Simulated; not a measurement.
# SiO₂: Seebeck coefficient of electrons by PBEsol and r²SCAN

SiO₂ in the tetragonal space group I4̄2d, with a = 4.982 Å and c = 7.336 Å. The same cell, computed in the unnamed code with PBEsol and r²SCAN; rigid bands, constant relaxation time.

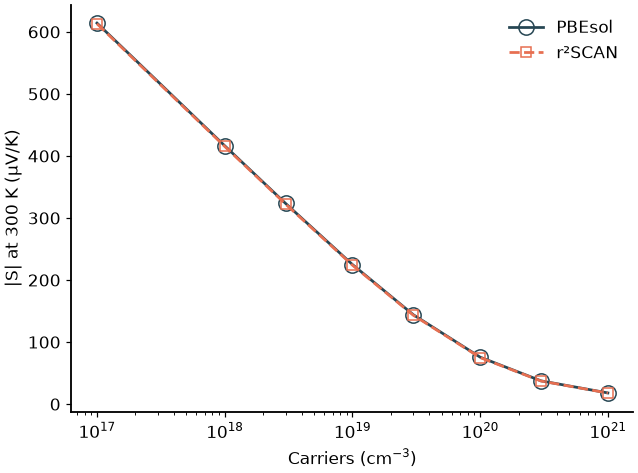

```
functional  gap (eV)  |S| at 10²⁰ cm⁻³ (µV/K)
    PBEsol      5.82                       76
    r²SCAN      6.48                       75
```

The gap ranges from 5.82 to 6.48 eV, but |S| of electrons at 10²⁰ cm⁻³ differs by less than 1 µV/K: with one kind of carrier S depends on the shape of its own band edge, not on the gap. A crystal with so wide a gap can hardly be doped like this; the curves show what its bands alone would give. SiO₂ normally takes another structure (P3₁21).

Measured cost of this study's runs, whether or not they are used above (unnamed code, SiO2, 6 atoms, k-mesh 6×6×6, cutoff 600 eV), all on 8 threads of Arm Neoverse V2, shared host:

| run | level | dense mesh | runs | wall time |
| --- | --- | --- | --- | --- |
| SCF | PBEsol | – | 1 | 1.2 s |
| cell relaxation | PBEsol | – | 2 | 5.7 to 9.5 s each |
| SCF, dense-mesh levels and bands, from a saved state | PBEsol | 12×12×12 | 1 | 8.7 s |
| SCF and states at listed k-points, from a saved state | PBEsol | – | 1 | 5.7 s |
| SCF | r2SCAN | – | 1 | 3.1 s |
| SCF, dense-mesh levels and bands, from a saved state | r2SCAN | 12×12×12 | 1 | 14 s |
| SCF and states at listed k-points, from a saved state | r2SCAN | – | 1 | 8.2 s |

Each time is that of one step. Some steps read the files of earlier runs, which need not all be listed here.
